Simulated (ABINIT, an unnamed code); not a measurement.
Rb2Te (Fm-3m), treated twice.

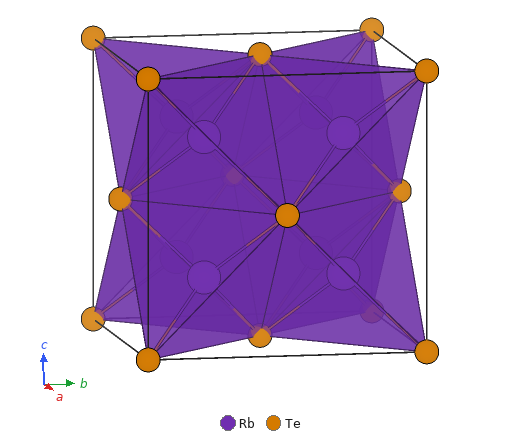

The structure (rubidium purple, tellurium orange). Some periodic images of atoms are drawn too.

```
Rb Te
1.0
     0.00000    4.28110    4.28110
     4.28110    0.00000    4.28110
     4.28110    4.28110    0.00000
Rb Te
2 1
Direct
  0.25000 0.25000 0.25000
  0.75000 0.75000 0.75000
  0.00000 0.00000 0.00000
```

The cell and positions are those that the Materials Project relaxed with its own functionals (PBE, PBE+U or r2SCAN), kept fixed. Spin-orbit coupling is left out unless a run names it.

The first (ABINIT, G0W0 on LDA, norm-conserving files, 2×2×2 mesh, 166 bands, screening to 114.3 eV, Godby-Needs plasmon pole) moved the gap on the mesh from 1.65 eV to 2.92 eV.

Question: What gap does the second give (ABINIT, G0W0 on LDA, norm-conserving files, 2×2×2 mesh, 377 bands, screening to 176.9 eV, Godby-Needs plasmon pole)?

3.04 eV, that is +0.13 eV from the first. More bands and a higher cutoff deepen the correlation part, unequally for the two edges.

In the G0W0 run levels were corrected at 2 k points alone, so a gap called «on the mesh» is the least over those, and an edge elsewhere would be missed.

The 2×2×2 mesh is coarse for this cell, which bears on the long-range parts of exchange and screening.

Measured cost of this study's runs, whether or not they are used above (ABINIT, LDA, Rb2Te, 3 atoms, cutoff 39 Ha), on shared hosts:

| run | k-mesh | bands | screening cutoff | frequencies | hardware | wall time |
| --- | --- | --- | --- | --- | --- | --- |
| SCF | 4×4×4 | – | – | – | 4 MPI ranks of Intel Xeon 6975P-C (Granite Rapids) | 29 s |
| states at fixed density | 2×2×2 | 413 | – | – | 3 MPI ranks of Intel Xeon 6975P-C (Granite Rapids) | 7.1 min |
| screening | 2×2×2 | 166 | 4.2 Ha | plasmon pole | 4 MPI ranks of Intel Xeon 6975P-C (Granite Rapids) | 28 s |
| G0W0 self-energy | 2×2×2 | 166 | 4.2 Ha | plasmon pole | 4 MPI ranks of Intel Xeon 6975P-C (Granite Rapids) | 14 s |
| screening | 2×2×2 | 377 | 6.5 Ha | plasmon pole | 4 MPI ranks of Intel Xeon 6975P-C (Granite Rapids) | 80 s |
| G0W0 self-energy | 2×2×2 | 377 | 6.5 Ha | plasmon pole | 4 MPI ranks of Intel Xeon 6975P-C (Granite Rapids) | 2 min |

Each time is that of one step. Some steps read the files of earlier runs, which need not all be listed here.

[Paths, hosts, dates, memory and timing lines, banners, echoed tables and standing remarks are left out of the program output.]

[Logs are printed without paths, hosts, clocks, repeated set-up lines and the standing remarks that a program may print on its own settings, such as how far it seeks lower states.]

[Runs of the session that timed out or met a known fault of the program may be left out.]

[Hosts, paths, dates, database ids (printed as entryN), source tags and the programs' standing remarks are cut or masked in the printed files.]

[G0W0 gaps are taken among the corrected bands and points alone; a level outside them can change the order at an edge.]

[Where the unnamed code stands beside ABINIT at settings called matched, ABINIT's density can come from a denser mesh and the files from another edition; pairs whose starting gaps differed by over 0.03 eV were left out, so agreement reads better than it is.]
